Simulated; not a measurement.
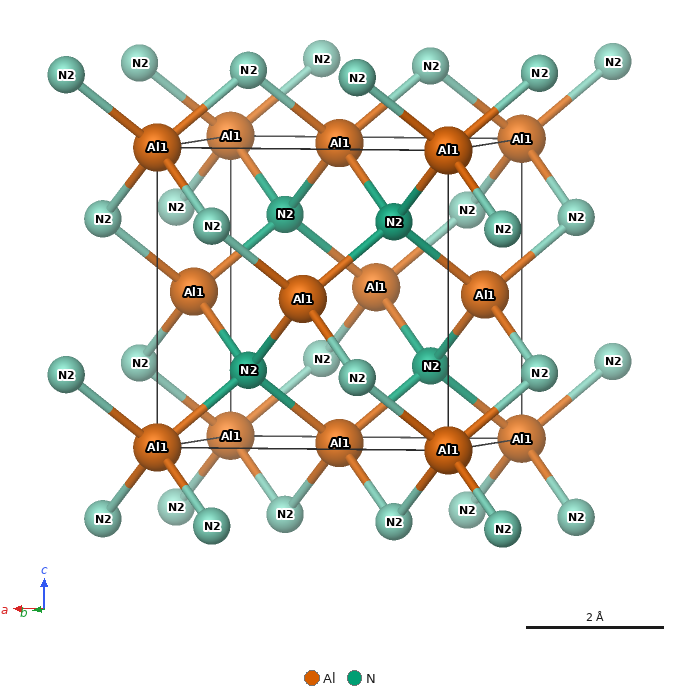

*The structure (ball-and-stick view of the cell 4 times as large as that of the calculation, set on its symmetry axes, seen at an oblique angle; neighbours outside the cell are drawn fainter; atoms are numbered from 1 in the order of the input). An atom can appear more than once, as a periodic image.*

## AlN: single-point calculation

AlN (F-43m, 2 atoms in the cell), computed with DFT, PBE, plane waves, PAW, no spin polarisation.

The structure derives from a Materials Project entry. Figures and captions count atoms from 1; the log counts them from 0 in places.

**Input**
```yaml
crystal:
  lattice:
    - [0.0, 2.2015871043, 2.2015871043]
    - [2.2015871043, 0.0, 2.2015871043]
    - [2.2015871043, 2.2015871043, 0.0]
  atoms:
    - { symbol: Al, position: [0.0, 0.0, 0.0] }
    - { symbol: "N", position: [0.75, 0.75, 0.75] }
basis:
  ecutwfc: 420
kpoints:
  mp_grid: { grid: [3, 3, 3] }
hamiltonian:
  xc: pbe
scf:
  occupations: { method: gaussian, width: 0.05 }
output:
  forces: true
  eigenvalues: true
  stress: true
```

Run on 2 threads of Intel Xeon (Granite Rapids), 32 GiB of memory available, shared host.

Launch command:
```bash
dft run input.yaml --threads 2 --pin off --max-ram 5120MiB --backend cpu --events-out ev --progress --plain --runs-dir out
```

**Output**
```
Engine: dft, x86_64-unknown-linux-gnu
Pseudopotentials: kind: paw
Pseudopotential: Al, paw, valence charge 3, recommended cutoff 420 eV (normal), Al.paw
Pseudopotential: N, paw, valence charge 5, recommended cutoff 420 eV (normal), N.paw
Functional definition: PBE
  parameter kappa = 0.804
  parameter beta = 0.06672455060314922
  exchange = pbe_x(kappa = kappa, mu = beta*pi^2/3)
  correlation = pbe_c(beta = beta)
Crystal: 2 atoms, lattice volume = 21.342 Å³
Basis set: ecut = 420 eV, 411 PW (Γ), exchange–correlation on 48×48×48 points (8 copies of the dense FFT grid, shifted against one another)
Bands: 8, of which v1, the nominal top of the filled ones, is band 4 counted from 1 (3 counted from 0)
Symmetry: 24 space group operations
Space group: F-43m (ITA 216), of the structure as read, at distance tolerance 2.8e-5 Å
k-points: 4 of 27 (time reversal used)
Non-local potential: Al, projectors of the file, l = 0: 2, l = 1: 2, l = 2: 1
Non-local potential: N, projectors of the file, l = 0: 2, l = 1: 2, l = 2: 1
PAW form: soft (Blöchl's): semilocal exchange-correlation on the pseudo side does not see the compensation charge
PAW one-centre angular grid: Al, 110 points (default); XC on 64 Gauss nodes
PAW one-centre angular grid: N, 110 points (default); XC on 64 Gauss nodes
Initial density: superposition of atomic densities (neutral atoms: chi_scale 0, normalization atom), corrected by the library's trained network
Initial wavefunctions: pseudopotential atomic-orbital guess
Functional: x = pbe(κ = 0.804, μ = 0.2195149727645171), c = pbe(β = 0.06672455060314922)
SCF iter   1: F=—  HF=-924.016002 eV  |F-HF|=—  |Δ(HF+E_count)|=         —  Δρ=7.25e-3  dr2=1.31e-2  ethr=1.77e-3  ⟨swp⟩=4.8  Hψ=233  notcnv=0
preconditioner: auto → none  [insulator: Δε(μ)=3.976 eV  Ē_g=15.193 eV  σ=0.050 eV  W_gap=1.00  n_scr=0 (ndim 8)  ℏωp=22.7 eV  f_vac=0.000  D(μ)=0.00/eV (n_scr^D=0)  ε∞_Penn≈3.2]
SCF iter   2: F=—  HF=-924.012916 eV  |F-HF|=—  |Δ(HF+E_count)|=   3.09e-3  Δρ=3.62e-3  dr2=1.80e-3  ethr=1.64e-4  ⟨swp⟩=2.8  Hψ=90  notcnv=0
SCF iter   3: F=—  HF=-924.012468 eV  |F-HF|=—  |Δ(HF+E_count)|=   4.48e-4  Δρ=9.40e-4  dr2=9.71e-5  ethr=2.25e-5  ⟨swp⟩=2.2  Hψ=46  notcnv=0
SCF iter   4: F=—  HF=-924.012568 eV  |F-HF|=—  |Δ(HF+E_count)|=   1.00e-4  Δρ=4.39e-5  dr2=1.39e-7  ethr=1.21e-6  ⟨swp⟩=2.0  Hψ=48  notcnv=0
iter 5 did not close the SCF: its close was put off for the readings that it lacked (scf_convergence_deferred on its scf_iter line)
SCF iter   5: F=-924.012568 eV  HF=-924.012568 eV  |F-HF|=1.31e-8  |Δ(HF+E_count)|=   7.91e-8  Δρ=1.12e-5  dr2=8.41e-9  ethr=1.74e-9  ⟨swp⟩=2.5  Hψ=50  notcnv=0
SCF iter   6: F=-924.012568 eV  HF=-924.012568 eV  |F-HF|=5.45e-11  |Δ(HF+E_count)|=   1.46e-8  Δρ=5.20e-7  dr2=2.70e-11  ethr=1.05e-10  ⟨swp⟩=1.0  Hψ=98  notcnv=0
SCF 1 converged in 6 iterations: F = -924.012568 eV  dr2 = 2.70e-11
  greatest PAW one-centre occupation: 0.780 electrons in one spin orbital (limit 2), on the N atom at site 1 (counted from 0), in its partial waves of l = 0
SCF converged after 6 iterations
Free energy (F): -924.012568 eV
Harris-Foulkes:  -924.012568 eV  (|F-HF|=5.45e-11)
Internal energy: -924.012568 eV  (E = F + TS)
E sigma→0 (E₀):  -924.012568 eV
Fermi energy:    8.808096 eV
--- Per-component energies (eV) ---
  E_band       = 14.729817
  E_kinetic    = 159.325107
  E_local      = -226.111872  (includes V_loc(G=0)·N_el)
  E_nonlocal   = 55.048347
  E_hartree    = 78.665156
  E_xc         = -101.596855
  E_vxc        = -107.652953  (∫ρ·V_xc dr)
  E_paw        = -595.109242  (= ΣΔE_a)
  E_vpaw       = -23.209181  (= ΣTr[D̂ρ^β])
  E_aug_tail   = 0.000098  (compensation charges beyond the density's cutoff)
  E_ewald      = -294.233307
  E_smearing   = -0.000000  (= −TS)
  E_closure    = 0.000000  (closes the sum)
  Σ components = -924.012568   (vs F -924.012568, Δ=0.00e0)
--- Forces (eV/Å), atoms counted from 1 ---
  atom   1  Al    -0.00000000     0.00000000    -0.00000000
  atom   2  N      0.00000000    -0.00000000     0.00000000
  max |Σ_I F_I| component: 2.59e-16 eV/Å
--- Stress (GPa, compression-positive) ---
        0.329417       0.000000       0.000000
        0.000000       0.329417       0.000000
       -0.000000       0.000000       0.329417
  P = ⅓ Tr σ = 0.3294 GPa (3.294 kbar)
--- Band table (eV) ---
  k-point 0: bands = ["-8.0152", "6.8441", "6.8441", "6.8441", "10.7713", "19.0840", "19.0840", "19.0840"]
  k-point 1: bands = ["-6.6650", "2.3185", "6.4722", "6.4722", "13.5877", "16.9996", "18.3021", "18.3021"]
  k-point 2: bands = ["-6.2338", "2.9586", "5.4562", "5.4562", "11.5164", "15.9698", "18.8539", "21.3080"]
  k-point 3: bands = ["-5.5351", "2.5756", "3.1882", "5.7487", "12.7548", "16.7375", "19.0979", "19.9802"]
```

**Summary**

- outcome: converged
- space group (tolerance 0.01 Å): F-43m (216)
- electrons treated: 8
- free energy: −924.0126 eV
- Fermi energy: 8.808 eV
- gap on the k-point mesh: 3.93 eV
- pressure: 0.33 GPa
- largest force (length of the vector): under 0.001 eV/Å
- peak memory: 0.28 GiB

**Remarks**

Settings chosen away from the usual ones: kpoints.mp_grid.grid set to [3, 3, 3] (from [8, 8, 8]). These settings are looser than, or depart from, a standard set-up, so the numbers are not reference values for this system. So coarse a mesh can miss the band edges, so the true gap of this method can be much smaller, or zero.
